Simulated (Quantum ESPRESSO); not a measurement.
## GaP (F-43m): phonons by level of theory

Wanted: the same phonon run on GaP (F-43m) at several levels.

Calculated with Quantum ESPRESSO 7.5; DFT LDA, scalar-relativistic, plane waves, PseudoDojo norm-conserving pseudopotentials.

**What experiment says.**

For GaP, zinc blende (literature value (Ref. 21), 300 K), “Temperature dependence of the optical phonon reflection band in GaP” (2021, arxiv:2105.06662) quotes earlier work: Raman mode (TO at Gamma) 367.3 cm⁻¹; infrared mode (TO at Gamma) 366.3 ± 0.3 cm⁻¹.

Report form: the programs' logs are mostly left out.

### Step 1. Set-up

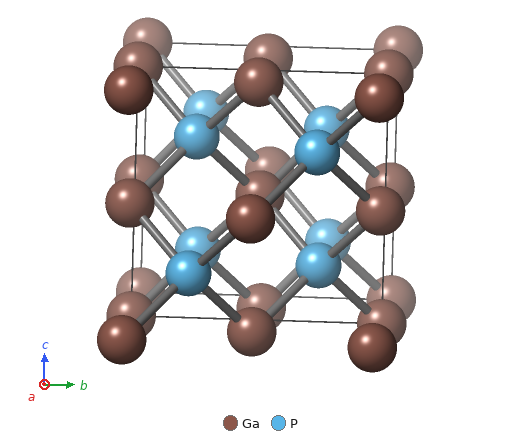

Start, viewed slightly off an axis; gallium brown, phosphorus blue. 2×1×1 cells are drawn. This picture shows the conventional cell, with its axes. Bonds to atoms that aren't drawn are left out. Some periodic images of atoms are drawn too.

As a file:

```cif
data_structure
_symmetry_space_group_name_H-M 'P 1'
_symmetry_Int_Tables_number 1
_cell_length_a 3.8541
_cell_length_b 3.8541
_cell_length_c 3.8541
_cell_angle_alpha 60.000
_cell_angle_beta 60.000
_cell_angle_gamma 60.000
_cell_volume 40.48
loop_
_atom_site_label
_atom_site_type_symbol
_atom_site_fract_x
_atom_site_fract_y
_atom_site_fract_z
_atom_site_occupancy
Ga1 Ga 0.00000 0.00000 0.00000 1
P2 P 0.25000 0.25000 0.25000 1
```

### Step 2. A first look

Before anything dear is run, a loose run with smearing shows whether this is a metal and how far the cell is from rest.

Contents of probe.in:

```
&control
   calculation = 'scf'
   prefix = 'x'
   outdir = './tmp'
   pseudo_dir = './pseudo'
   tprnfor = .true.
   tstress = .true.
   verbosity = 'high'
/
&system
   ibrav = 2
   celldm(1) = 10.29995224
   nat = 2
   ntyp = 2
   ecutwfc = 80.0
   occupations = 'smearing'
   smearing = 'gaussian'
   degauss = 0.01
/
&electrons
   conv_thr = 1.0d-07
   mixing_beta = 0.7
   electron_maxstep = 100
/
ATOMIC_SPECIES
 Ga     69.7230  Ga.upf
 P      30.9738  P.upf
ATOMIC_POSITIONS crystal
 Ga     0.000000000   0.000000000   0.000000000
 P      0.250000000   0.250000000   0.250000000
K_POINTS automatic
 6 6 6 0 0 0
```

Command:

```
> OMP_NUM_THREADS=1 mpirun -n 4 pw.x -nk 4 -in probe.in > probe.out
```

Wall time 3 s (4 MPI ranks of INTEL XEON PLATINUM 8581C at 2.10GHz (Emerald Rapids), shared host).

This step gave:

- volume per atom: 20.24 Å³
- pressure: -2.908 GPa
- gap on the k-mesh: 1.498 eV

A gap of 1.5 eV opens on this mesh, so the crystal is taken as an insulator; the start stands at -2.9 GPa.

### Step 3. Relaxing the cell and atoms

The relaxation runs at a cutoff a fifth above that of the response, since stress converges more slowly with the basis than frequencies do. Forces and stress are brought to rest with tight thresholds.

Contents of relax.in:

```
&control
   calculation = 'vc-relax'
   prefix = 'x'
   outdir = './tmp'
   pseudo_dir = './pseudo'
   tprnfor = .true.
   tstress = .true.
   forc_conv_thr = 2.0d-05
   etot_conv_thr = 1.0d-07
   nstep = 40
/
&system
   ibrav = 2
   celldm(1) = 10.29995224
   nat = 2
   ntyp = 2
   ecutwfc = 96
   occupations = 'fixed'
   nbnd = 11
/
&electrons
   conv_thr = 1.0d-11
   mixing_beta = 0.7
   electron_maxstep = 100
/
&ions
/
&cell
   press_conv_thr = 0.2
/
ATOMIC_SPECIES
 Ga     69.7230  Ga.upf
 P      30.9738  P.upf
ATOMIC_POSITIONS crystal
 Ga     0.000000000   0.000000000   0.000000000
 P      0.250000000   0.250000000   0.250000000
K_POINTS automatic
 8 8 8 0 0 0
```

Command:

```
> OMP_NUM_THREADS=1 mpirun -n 4 pw.x -nk 4 -in relax.in > relax.out
```

Wall time 25 s (4 MPI ranks); 1.7 min of CPU time.

Relaxation path:

| step | energy less that of the first step (eV) | largest force (eV/Å) | pressure (GPa) | volume (Å³) |
| --- | --- | --- | --- | --- |
| 1 | 0.0000 | 0.0000 | -2.91 | 40.48 |
| 2 | -0.0087 | 0.0000 | -1.73 | 39.88 |
| 3 | -0.0130 | 0.0000 | 0.11 | 39.04 |
| 4 | -0.0130 | 0.0000 | 0.00 | 39.09 |
| 5 | -0.0130 | 0.0000 | 0.00 | 39.09 |
| 6 | -0.0130 | 0.0000 | 0.00 | 39.09 |

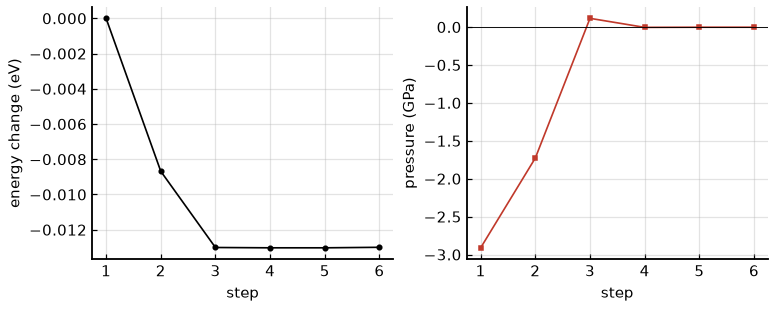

Energy and pressure along the relaxation.

```csv
"conventional cell, symmetrised",before,after,change
a (Å),5.451,5.387,-1.2 %
b (Å),5.451,5.387,-1.2 %
c (Å),5.451,5.387,-1.2 %
volume (Å³/atom),20.24,19.55,-3.4 %
```

The relaxed structure:

```xyz
2
Lattice="-2.6937 0.0000 2.6937 0.0000 2.6937 2.6937 -2.6937 2.6937 0.0000" Properties=species:S:1:pos:R:3 pbc="T T T"
Ga    0.0000    0.0000    0.0000
P    -1.3469    1.3469    1.3469
```

The last row of the table of steps is pw.x's closing run on a basis chosen anew for the final cell, so its energy can jump.

This step gave:

| Item | Value |
| --- | --- |
| volume per atom | 19.55 Å³ |
| pressure | -0.002 GPa |
| gap on the k-mesh | 1.438 eV |

The volume changes by -3.4 % from the cell with which this run began.

### Step 4. Self-consistent run for the response

Perturbation theory inherits every error of the wavefunctions, so the threshold is set near the limit of the arithmetic. With a gap, occupations are fixed, which also allows the response to an electric field.

Contents of scf.in:

```
&control
   calculation = 'scf'
   prefix = 'x'
   outdir = './tmp'
   pseudo_dir = './pseudo'
   tprnfor = .true.
   tstress = .true.
/
&system
   ibrav = 2
   celldm(1) = 10.18082738
   nat = 2
   ntyp = 2
   ecutwfc = 80.0
   occupations = 'fixed'
   nbnd = 11
/
&electrons
   conv_thr = 1.0d-12
   mixing_beta = 0.7
   electron_maxstep = 100
/
ATOMIC_SPECIES
 Ga     69.7230  Ga.upf
 P      30.9738  P.upf
ATOMIC_POSITIONS crystal
 Ga     0.000000000   0.000000000   0.000000000
 P      0.250000000   0.250000000   0.250000000
K_POINTS automatic
 8 8 8 0 0 0
```

Command:

```
> OMP_NUM_THREADS=1 mpirun -n 4 pw.x -nk 4 -in scf.in > scf.out
```

Elapsed: 5.3 s, on 4 MPI ranks.

Read from the output:

```yaml
pressure: -0.02900 GPa
```

The cell stands at -0.029 GPa, close enough for phonons.

### Step 5. Zone-centre response

At q = 0 one unit cell holds all displacements; symmetry groups them into irreducible representations that are solved one by one. The response to a field gives ε∞ and the Born charges, which polar modes need.

Contents of ph.in:

```
phonons
&inputph
   prefix = 'x'
   outdir = './tmp'
   fildyn = 'g.dyn'
   tr2_ph = 1.0d-18
   epsil = .true.
/
0.000000000000 0.000000000000 0.000000000000
```

Command:

```
> OMP_NUM_THREADS=1 mpirun -n 4 ph.x -nk 4 -in ph.in > ph.out
```

The job ended after 1.9 min (4 MPI ranks).

Numbers from this step:

| Quantity | Value |
| --- | --- |
| miss of the charge sum rule | 0.1196 e |
| largest acoustic frequency at the zone centre before the sum rule | 2.96 cm⁻¹ |
| highest optical zone-centre mode (no LO-TO term) | 365.2 cm⁻¹ |
| lowest optical zone-centre mode | 365.2 cm⁻¹ |
| mean high-frequency dielectric constant | 11.59 |
| largest Born charge in size (third of the trace) | 2.161 e |

Born charge (rows field, columns displacement), before the sum rule (e), principal values of the symmetric part by kind of site:

| atom | atoms with these values | low | middle | high | mean |
| --- | --- | --- | --- | --- | --- |
| Ga1 | 1 | 2.04 | 2.04 | 2.04 | 2.04 |
| P2 | 1 | -2.16 | -2.16 | -2.16 | -2.16 |

In full for P2:

```
-2.16  0.00  0.00
 0.00 -2.16  0.00
 0.00  0.00 -2.16
```

High-frequency dielectric tensor:

```
11.59  0.00  0.00
 0.00 11.59  0.00
 0.00  0.00 11.59
```

The acoustic modes at Γ come out as far as 3.0 cm⁻¹ from zero, where they should vanish, a small numerical error; the Born charges miss their sum rule by 0.12 e, too much: mesh or cutoff is short for the field response.

### Step 6. Modes with the sum rule

A rigid shift of the crystal must cost nothing, but grids and finite bases break this; the acoustic sum rule is imposed before the matrix is diagonalised again. With Born charges the intensities follow, and the static dielectric tensor.

Contents of dynmat.in:

```
&input
   fildyn = 'g.dyn'
   asr = 'simple'
   fileig = 'dynmat.eig'
   lperm = .true.
/
```

Command:

```
> dynmat.x -in dynmat.in > dynmat.out
```

It took 0.56 s on 1 thread.

Read from the output:

* mean static dielectric constant: 13.53

Unit eigenvectors of the mass-weighted matrix after the sum rule; no LO-TO term. Modes at Γ, with each element's share of the kinetic energy:

```
mode  frequency (cm⁻¹)  symmetry  Ga %  P %
   1               0.0  acoustic    69   31
   2               0.0  acoustic    69   31
   3               0.0  acoustic    69   31
   4             365.2        T2    31   69
   5             365.2        T2    31   69
   6             365.2        T2    31   69
```

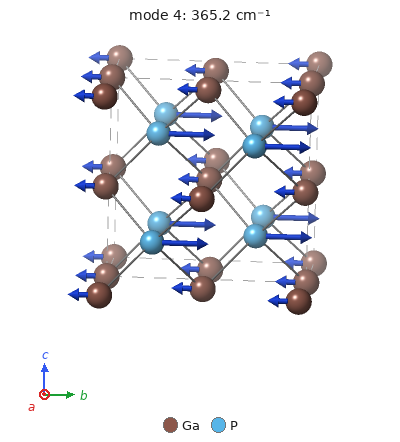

Displacement patterns of mode 4 at Γ; arrows are exaggerated. Bonds to atoms that aren't drawn are left out. 2×1×1 conventional cells are drawn. Some periodic images of atoms are drawn too.

Degenerate modes summed, no LO-TO term. Infrared lines, with heights relative to the strongest:

| position (cm⁻¹) | lines merged | label | IR intensity, relative |
| --- | --- | --- | --- |
| 365 | 3 | T2 | 100 |

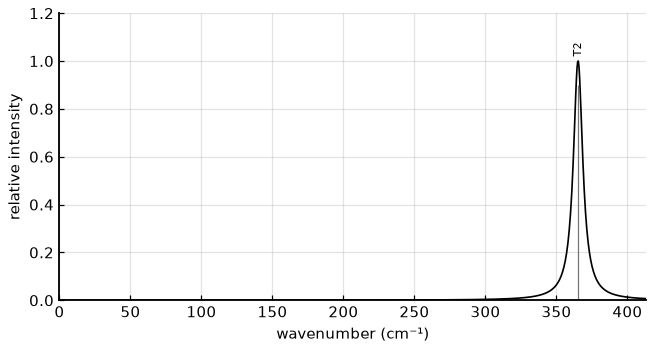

The infrared spectrum, broadened with Lorentzians of width 8 cm⁻¹; bars mark the lines.

Static dielectric tensor (ions relaxed, fixed cell):

```
13.53  0.00  0.00
 0.00 13.53  0.00
 0.00  0.00 13.53
```

The rule moves no optical mode by more than 0.1 cm⁻¹.

### Step 7. Modes along a direction of q (1 0 0)

A longitudinal polar mode sets up a macroscopic field that stiffens it; the term hangs on the direction from which q goes to zero.

Contents of dynmat.in:

```
&input
   fildyn = 'g.dyn'
   asr = 'simple'
   fileig = 'dynmat.eig'
   q(1) = 1.0
   q(2) = 0.0
   q(3) = 0.0
/
```

Command:

```
> dynmat.x -in dynmat.in > dynmat.out
```

The job ended after 0.56 s (1 thread).

Read from the output:

```yaml
highest_mode_moved_by_the_lo_to_term: 394.7 cm⁻¹
```

Zone-centre frequencies as printed; negative means imaginary. Modes:

```csv
mode,frequency (cm⁻¹)
1,0
2,0
3,0
4,365.2
5,365.2
6,394.7
```

The field moves one mode, from 365 to 395 cm⁻¹; the others stay.

### Step 8. Relaxation, PBE, PseudoDojo NC

Each level has its own equilibrium cell, and frequencies belong to that cell.

The potential files change with the level, under the same file names as before.

This step: DFT PBE, scalar-relativistic, plane waves, PseudoDojo norm-conserving pseudopotentials (Quantum ESPRESSO 7.5).

Changes to relax.in since step 3:

```diff
@@ -13,3 +13,3 @@
    ibrav = 2
-   celldm(1) = 10.29995224
+   celldm(1) = 10.18082738
    nat = 2
```

Command:

```
> OMP_NUM_THREADS=1 mpirun -n 4 pw.x -nk 4 -in relax.in > relax.out
```

It took 28 s on 4 MPI ranks.

The steps of the relaxation:

| step | energy less that of the first step (eV) | largest force (eV/Å) | pressure (GPa) | volume (Å³) |
| --- | --- | --- | --- | --- |
| 1 | 0.0000 | 0.0000 | 5.93 | 39.09 |
| 2 | -0.0331 | 0.0000 | 3.04 | 40.29 |
| 3 | -0.0467 | 0.0000 | 0.30 | 41.62 |
| 4 | -0.0468 | 0.0000 | 0.02 | 41.77 |
| 5 | -0.0468 | 0.0000 | 0.00 | 41.78 |
| 6 | -0.0469 | 0.0000 | 0.00 | 41.78 |

```csv
"conventional cell, symmetrised",before,after,change
a (Å),5.387,5.508,+2.2 %
b (Å),5.387,5.508,+2.2 %
c (Å),5.387,5.508,+2.2 %
volume (Å³/atom),19.55,20.89,+6.9 %
```

The relaxed structure:

```cif
data_structure
_symmetry_space_group_name_H-M 'P 1'
_symmetry_Int_Tables_number 1
_cell_length_a 3.8949
_cell_length_b 3.8949
_cell_length_c 3.8949
_cell_angle_alpha 60.000
_cell_angle_beta 60.000
_cell_angle_gamma 60.000
_cell_volume 41.78
loop_
_atom_site_label
_atom_site_type_symbol
_atom_site_fract_x
_atom_site_fract_y
_atom_site_fract_z
_atom_site_occupancy
Ga1 Ga 0.00000 0.00000 0.00000 1
P2 P 0.25000 0.25000 0.25000 1
```

Read from the output:

| Item | Value |
| --- | --- |
| volume per atom | 20.89 Å³ |
| pressure | 0.001 GPa |
| gap on the k-mesh | 1.559 eV |

The volume changes by +6.9 % from the cell with which this run began.

### Step 9. Self-consistent run for the response, PBE, PseudoDojo NC

Changes to scf.in since step 4:

```diff
@@ -10,3 +10,3 @@
    ibrav = 2
-   celldm(1) = 10.18082738
+   celldm(1) = 10.40910769
    nat = 2
```

Command:

```
> OMP_NUM_THREADS=1 mpirun -n 4 pw.x -nk 4 -in scf.in > scf.out
```

The job ended after 6.8 s (4 MPI ranks).

Numbers from this step:

```yaml
pressure: -0.02400 GPa
```

### Step 10. Zone-centre response, PBE, PseudoDojo NC

It starts from a fresh copy of the ground state of step 9.

ph.in is that of step 5.

Command:

```
> OMP_NUM_THREADS=1 mpirun -n 4 ph.x -nk 4 -in ph.in > ph.out
```

Elapsed: 2 min, on 4 MPI ranks.

This step gave:

| Item | Value |
| --- | --- |
| miss of the charge sum rule | 0.1103 e |
| largest acoustic frequency at the zone centre before the sum rule | -0.35 cm⁻¹ |
| highest optical zone-centre mode (no LO-TO term) | 344.9 cm⁻¹ |
| lowest optical zone-centre mode | 344.9 cm⁻¹ |
| mean high-frequency dielectric constant | 11.72 |
| largest Born charge in size (third of the trace) | 2.309 e |

Born charge (rows field, columns displacement), before the sum rule (e), principal values of the symmetric part by kind of site:

```csv
atom,atoms with these values,low,middle,high,mean
Ga1,1,2.20,2.20,2.20,2.20
P2,1,-2.31,-2.31,-2.31,-2.31
```

In full for Ga1:

```
2.20 0.00 0.00
0.00 2.20 0.00
0.00 0.00 2.20
```

The acoustic modes at Γ come out as far as 0.3 cm⁻¹ from zero, where they should vanish, a small numerical error; the Born charges miss their sum rule by 0.11 e, too much: mesh or cutoff is short for the field response.

### Step 11. Modes with the sum rule, PBE, PseudoDojo NC

Contents of dynmat.in:

```
&input
   fildyn = 'g.dyn'
   asr = 'simple'
   fileig = 'dynmat.eig'
   lperm = .true.
/
```

Command:

```
> dynmat.x -in dynmat.in > dynmat.out
```

Run time: 0.56 s. Hardware: 1 thread.

Numbers from this step:

* mean static dielectric constant: 14.07

Unit eigenvectors of the mass-weighted matrix after the sum rule; no LO-TO term. The modes at Γ (shares of kinetic energy by element, %):

```
mode  frequency (cm⁻¹)  symmetry  Ga %  P %
   1               0.0  acoustic    69   31
   2               0.0  acoustic    69   31
   3               0.0  acoustic    69   31
   4             344.9        T2    31   69
   5             344.9        T2    31   69
   6             344.9        T2    31   69
```

With PBE and PseudoDojo NC the highest optical mode lies at 345 cm⁻¹, -5.6 % from the first level, in a cell 6.9 % larger.

### Step 12. Check by a frozen phonon, PBE, PseudoDojo NC

The atoms are moved along one mode, by 0.015 Å at most in any Cartesian component, and the restoring forces give its frequency without the response code: a check of the response kernel of this functional.

Contents of frozen.in:

```
&control
   calculation = 'scf'
   prefix = 'x'
   outdir = './tmp'
   pseudo_dir = './pseudo'
   tprnfor = .true.
/
&system
   ibrav = 2
   celldm(1) = 10.40910769
   nat = 2
   ntyp = 2
   ecutwfc = 80.0
   occupations = 'fixed'
   nbnd = 11
/
&electrons
   conv_thr = 1.0d-11
   mixing_beta = 0.7
   electron_maxstep = 100
/
ATOMIC_SPECIES
 Ga     69.7230  Ga.upf
 P      30.9738  P.upf
ATOMIC_POSITIONS crystal
 Ga     0.001209735  -0.001209735  -0.001209735
 P      0.247276818   0.252723182   0.252723182
K_POINTS automatic
 8 8 8 0 0 0
```

Command:

```
> OMP_NUM_THREADS=1 mpirun -n 4 pw.x -nk 4 -in frozen.in > frozen.out
```

It took 15 s on 4 MPI ranks.

Read from the output:

| Quantity | Value |
| --- | --- |
| gap on the k-mesh | 1.487 eV |
| frequency from the forces | 344.8 cm⁻¹ |
| frequency from linear response | 344.9 cm⁻¹ |

The forces give 344.8 cm⁻¹ against 344.9 cm⁻¹ from linear response after the sum rule.

### Step 13. Relaxing the cell and atoms, vdW-DF-cx, GBRV ultrasoft

The potential files change with the level, under the same file names as before; they were made for another functional, which input_dft overrides.

This step: DFT vdW-DF-cx, scalar-relativistic, plane waves, GBRV ultrasoft pseudopotentials (Quantum ESPRESSO 7.5).

Changes to relax.in since step 8:

```diff
@@ -16,5 +16,7 @@
    ntyp = 2
-   ecutwfc = 96
+   ecutwfc = 54
+   ecutrho = 324.0
+   input_dft = 'vdw-df-cx'
    occupations = 'fixed'
-   nbnd = 11
+   nbnd = 14
 /
```

Command:

```
> OMP_NUM_THREADS=1 mpirun -n 4 pw.x -nk 4 -in relax.in > relax.out
```

The job ended after 50 s (4 MPI ranks; 3.3 min of CPU time).

Relaxation path:

```csv
step,energy less that of the first step (eV),largest force (eV/Å),pressure (GPa),volume (Å³)
1,0.0000,0.0000,2.99,39.09
2,-0.0085,0.0000,1.56,39.69
3,-0.0119,0.0000,0.10,40.36
4,-0.0119,0.0000,0.00,40.40
5,-0.0119,0.0000,0.00,40.41
6,-0.0124,0.0000,0.03,40.41
```

| conventional cell, symmetrised | before | after | change |
| --- | --- | --- | --- |
| a (Å) | 5.387 | 5.447 | +1.1 % |
| b (Å) | 5.387 | 5.447 | +1.1 % |
| c (Å) | 5.387 | 5.447 | +1.1 % |
| volume (Å³/atom) | 19.55 | 20.20 | +3.4 % |

Final coordinates:

```xyz
2
Lattice="-2.7236 0.0000 2.7236 0.0000 2.7236 2.7236 -2.7236 2.7236 0.0000" Properties=species:S:1:pos:R:3 pbc="T T T"
Ga    0.0000    0.0000    0.0000
P    -1.3618    1.3618    1.3618
```

Numbers from this step:

```yaml
volume_per_atom: 20.20 Å³
pressure: 0.02700 GPa
gap_on_the_k_mesh: 1.555 eV
```

The volume changes by +3.4 % from the cell with which this run began.

### Step 14. Ground state, vdW-DF-cx, GBRV ultrasoft

Changes to scf.in since step 9:

```diff
@@ -10,8 +10,10 @@
    ibrav = 2
-   celldm(1) = 10.40910769
+   celldm(1) = 10.29355441
    nat = 2
    ntyp = 2
-   ecutwfc = 80.0
+   ecutwfc = 45.0
+   ecutrho = 270.0
+   input_dft = 'vdw-df-cx'
    occupations = 'fixed'
-   nbnd = 11
+   nbnd = 14
 /
```

Command:

```
> OMP_NUM_THREADS=1 mpirun -n 4 pw.x -nk 4 -in scf.in > scf.out
```

The job ended after 24 s (4 MPI ranks; 94 s of CPU time).

Read from the output:

| Item | Value |
| --- | --- |
| pressure | -0.4400 GPa |

(Part 1 of 2 ends here.)

[Host names and launcher messages were left out of these logs when they were recorded.]

[Logs are printed without paths, hosts, clocks, repeated set-up lines and the standing remarks that a program may print on its own settings, such as how far it seeks lower states.]

[Hosts, paths, dates, database ids (printed as entryN), source tags and the programs' standing remarks are cut or masked in the printed files.]
